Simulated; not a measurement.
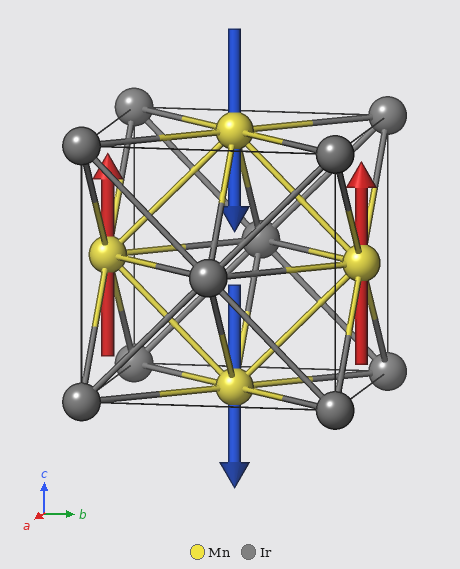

Shown here is a ball-and-stick view of the crystal, taken slightly off an axis. The wireframe shows the simulation cell. Arrows are the site magnetic moments above 0.25 μB; longer means larger, and red and blue are up and down (without spin-orbit coupling the axis itself is arbitrary).

This is the state reached for MnIr. Computational set-up: DFT PBEsol, scalar-relativistic, plane waves, PAW, an energy cutoff of 420 eV, a 10×10×10 mesh of k-points, Gaussian smearing of 0.15 eV, collinear spins.

What is the magnetic arrangement?

Answer. Antiferromagnetic (within this cell). Site moments: 1 Mn +2.4 μB and 1 Mn −2.4 μB. The net spin moment of the whole cell is 0.0 μB.

Provenance: a structure as deposited in the Crystallography Open Database. Earlier steps of the study, as a rule a relaxation of our own, may have changed the cell and positions, so they can lie some per cent off the listed ones. It went into a calculation with the program.

At this level of theory the run's own cell isn't at rest (compressed, at 9 GPa), so its distances can differ from those at equilibrium, the more so the softer the solid, and its magnetic state may change on relaxation.
